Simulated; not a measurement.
# TiPd (Pm-3m): following an unstable mode, part 3 of 3

Aim: this structure of TiPd (Pm-3m) is to be tested for unstable modes, and one is followed downhill.

DFT PBEsol, scalar-relativistic, plane waves, PAW; PAW set soft_1.

So far. Step 5 (Energy along the mode, all amplitudes (two of the runs …): The lowest of the steps tried is at 0.14 Å, 10.3 meV/atom below the parent; the bottom of the well need not coincide with a step. Step 7 (The new phase in its own primitive cell): The largest force component left is 0.28 meV/Å and the pressure is -0.003 GPa, within the tolerances set. The cell now holds 15.36 Å³/atom. The relaxed cell has a = 4.408, c = 21.914 Å (conventional setting).

### Step 8. Modes of the new phase, k-mesh 9×9×9

A relaxed structure may still be a saddle point, so its zone-centre modes are computed. No field response is asked, since the mesh shows no gap.

The input, input.yaml:

```yaml
crystal:
  lattice:
    - [2.2037593216, 1.2723410375, 7.3046331441]
    - [-2.2037593216, 1.2723410375, 7.3046331441]
    - [0.0, -2.5446820751, 7.3046331441]
  atoms:
    - { symbol: Ti, position: [0.2588365358, 0.2588365358, 0.2588365358] }
    - { symbol: Ti, position: [0.0, 0.0, 0.0] }
    - { symbol: Ti, position: [0.7411634642, 0.7411634642, 0.7411634642] }
    - { symbol: Ti, position: [0.5, 0.5, 0.5] }
    - { symbol: Pd, position: [0.6145223451, 0.6145223451, 0.6145223451] }
    - { symbol: Pd, position: [0.3854776549, 0.3854776549, 0.3854776549] }
    - { symbol: Pd, position: [0.1305878372, 0.1305878372, 0.1305878372] }
    - { symbol: Pd, position: [0.8694121628, 0.8694121628, 0.8694121628] }
kpoints:
  mp_grid: { grid: [9, 9, 9] }
hamiltonian:
  xc: pbesol
  pseudopotentials: { kind: paw, paw: { folder: soft_1 }, xc_functional: pbe }
scf:
  occupations: { method: methfessel_paxton, width: 0.2 }
output:
  eigenvalues: true
phonons:
  method: dfpt
```

The run is started by

```
dft run input.yaml --threads 4 --pin off --max-ram 10240MiB --backend cpu --events-out ev --progress --plain --runs-dir out
```

Numbers of over 12 decimals in the logs are rounded to 6 here.

The log of the run:

```text
[...]
Crystal: 8 atoms, lattice volume = 122.890 Å³
Basis set: ecut = 420 eV, 2437 PW (Γ), exchange–correlation on 108×108×108 points (8 copies of the dense FFT grid, shifted against one another)
Bands: 72, of which v1, the nominal top of the filled ones, is band 60 counted from 1 (59 counted from 0)
Symmetry: 12 space group operations
k-points: 205 of 729 (irreducible under 2 space group operations, time reversal used)
[...]
SCF iter   1: F=—  HF=-37588.405427 eV  |F-HF|=—  |Δ(HF+E_count)|=         —  Δρ=6.49e-1  dr2=9.42e2  ethr=3.10e-3  ⟨swp⟩=3.6  Hψ=41009  notcnv=0
[...]
SCF iter  14: F=-37526.379807 eV  HF=-37526.379807 eV  |F-HF|=1.46e-11  |Δ(HF+E_count)|=  7.28e-12  S|Δr|=    0.00e0  Δρ=2.23e-8  dr2=6.81e-13  ethr=1.00e-12  ⟨swp⟩=10.2  Hψ=70239  notcnv=0
SCF 1 converged in 14 iterations: F = -37526.379807 eV  dr2 = 6.81e-13
[...]
DFPT response loops at Γ: preconditioner auto → Kerker (q_TF=auto, 2.717 Å⁻¹) (partly filled bands, converged f_vac=0.000); β = 1.00, the filter's whole step (`scf.mixing.beta` (0.50) is not read by the response loops under this deck's `scf.mixing.preconditioner`; to damp them name `kerker` or `kerker_dos`, under which they read `scf.mixing.beta`, and type it under 1.00, their step now; both keys bind the ground state too); Broyden in place of MSR1
SCF converged after 14 iterations
[...]
Free energy (F): -37526.379807 eV
[...]
Internal energy: -37526.389386 eV  (E = F + TS)
E sigma→0 (E₀):  -37526.382201 eV
Entropy (-TS):   0.009579 eV (1.197 meV/atom)
Fermi energy:    17.614755 eV
[...]
--- Band table (eV; the first three rows and the last of 205) ---
  k-point 0: bands = [... 56 lower, 15.9095, 15.9611, 17.8748, 17.8748, 17.8801, 17.8801, 18.1127, 18.1127, ... 20 higher]
  k-point 1: bands = [... 56 lower, 16.1356, 16.3335, 17.7237, 17.7791, 17.8572, 17.8822, 17.9568, 18.1138, ... 20 higher]
  k-point 2: bands = [... 56 lower, 16.5695, 16.6813, 17.1821, 17.5950, 17.6877, 17.8499, 17.9350, 18.1397, ... 20 higher]
  k-point 204: bands = [... 56 lower, 16.7463, 16.8208, 17.1167, 17.2713, 17.7499, 17.7848, 18.0062, 18.0065, ... 20 higher]
--- Phonons (Γ-DFPT): 10 representative perturbations + reference, on 205 of 729 k-points (Σ response iterations 37) ---
  k mesh reduced under 2 symmetry operations, with k and −k counted as one. Each operation leaves every solved perturbation unchanged. A smaller set is not used because it would not reduce the number of displacements times k-points to solve
  ASR residual: 1.056e-4 → 0.000e0 eV/Å²; symmetrization residual: 2.728e-5 eV/Å²
  ASR residual per site (eV/Å²): 3.18e-5 3.99e-5 3.18e-5 6.98e-5 1.06e-4 1.06e-4 5.34e-5 5.34e-5
  Γ frequencies (cm⁻¹): -3.77 -3.77 0.00 0.00 0.00 64.52 64.52 82.13 98.04 111.91 113.04 113.04 160.65 175.05 184.73 184.73 196.50 196.50 209.12 211.67 211.67 234.59 234.59 268.01
  non-analytic LO–TO correction: not included (Born effective charges unavailable; polar crystals: no LO–TO splitting at Γ)
```

It took 25 min on 4 threads of Arm Neoverse V1, shared host; peak memory 5.5 GiB; 1.6 h of CPU time.

This step gave:

| Item | Value |
| --- | --- |
| sum-rule residual before enforcement | 1.06e-4 eV/Å² |
| point group | -3m |
| highest optical mode at the zone centre (no LO-TO term) | 268.0 cm⁻¹ |
| lowest optical zone-centre mode | -3.77 cm⁻¹ |

Patterns of degenerate modes are one choice out of their space. The modes at Γ (shares of kinetic energy by element, %):

| mode | frequency (cm⁻¹) | symmetry | Ti % | Pd % |
| --- | --- | --- | --- | --- |
| 1 | -3.8 | Eg | 20 | 80 |
| 2 | -3.8 | Eg | 20 | 80 |
| 3 | 0.0 | acoustic | 31 | 69 |
| 4 | 0.0 | acoustic | 31 | 69 |
| 5 | 0.0 | acoustic | 31 | 69 |
| 6 | 64.5 | Eu | 21 | 79 |
| 7 | 64.5 | Eu | 21 | 79 |
| 8 | 82.1 | A2u | 10 | 90 |
| 9 | 98.0 | A1g | 20 | 80 |
| 10 | 111.9 | A1g | 10 | 90 |
| 11 | 113.0 | Eg | 0 | 100 |
| 12 | 113.0 | Eg | 0 | 100 |
| 13 | 160.7 | A2u | 74 | 26 |
| 14 | 175.1 | A1g | 70 | 30 |
| 15 | 184.7 | Eu | 75 | 25 |
| 16 | 184.7 | Eu | 75 | 25 |
| 17 | 196.5 | Eu | 81 | 19 |
| 18 | 196.5 | Eu | 81 | 19 |
| 19 | 209.1 | A2u | 97 | 3 |
| 20 | 211.7 | Eg | 80 | 20 |
| 21 | 211.7 | Eg | 80 | 20 |
| 22 | 234.6 | Eu | 92 | 8 |
| 23 | 234.6 | Eu | 92 | 8 |
| 24 | 268.0 | A2u | 88 | 12 |

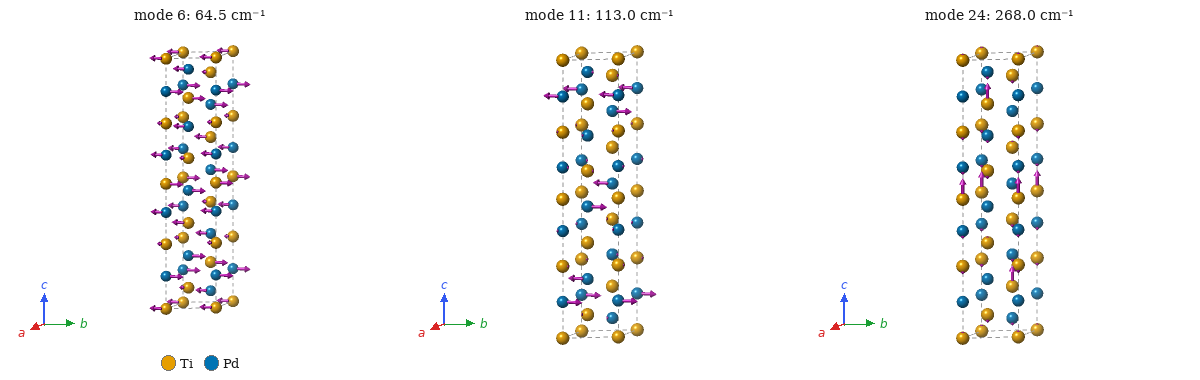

Displacement patterns of modes 6, 11 and 24 at Γ; arrows are exaggerated. Some periodic images of atoms are drawn too.

Before it was imposed, the acoustic sum rule was missed by 1.1e-4 eV/Å². Small misses are needed for a sound result but don't prove that mesh and cutoff are converged. The lowest optical mode is slightly imaginary, 3.8i cm⁻¹, too near zero to call.

### Step 9. Summary of results

```
unstable mode of the parent                                                      : q = (0.25, 0.25, 0.25), 87i cm⁻¹
depth at the lowest point sampled                                                : 10.3 meV/atom
largest atomic shift at that point                                               : 0.14 Å
space group reached (within 0.01 Å)                                              : R-3m
energy gained over the parent (first relaxation, on the mesh of the frozen mode) : 14.0 meV/atom
volume per atom, phase reached                                                   : 15.4 Å³
lowest optical zone-centre mode, phase reached                                   : -3.8 cm⁻¹
highest optical mode at the zone centre (no LO-TO term), phase reached           : 268 cm⁻¹
```

What this shows: Along this mode the structure falls into R-3m, 14.0 meV/atom below the parent. At the parent's cell the well is 10.28 meV/atom deep on the steps tried, with its lowest point at a shift of 0.14 Å. Relaxing atoms and cell changes the gain by +3.73 meV/atom against the lowest step (energies at zero smearing). The lowest mode at the zone centre of the new cell, 3.8i cm⁻¹, is too near zero to call. Of the 4 patterns followed to their end from this parent, this one ends 77.2 meV/atom above the lowest, Pmma. Each path keeps the symmetry of its pattern, so a lower phase may lie along a pattern not tried. With no gap, or one that is small against the smearing, the frequencies hang on the k mesh and the smearing, most of all near Kohn anomalies. An optical mode within 15 cm⁻¹ of zero is at the mercy of small errors in the force constants, and even its sign is uncertain. The PAW files were made for PBE and serve the other functionals too. A phonon run warned that its eigensolver left some bands unconverged in a pass.

[Logs are printed without paths, hosts, clocks, repeated set-up lines and the standing remarks that a program may print on its own settings, such as how far it seeks lower states.]

[Hosts, paths, dates, database ids (printed as entryN), source tags and the programs' standing remarks are cut or masked in the printed files.]
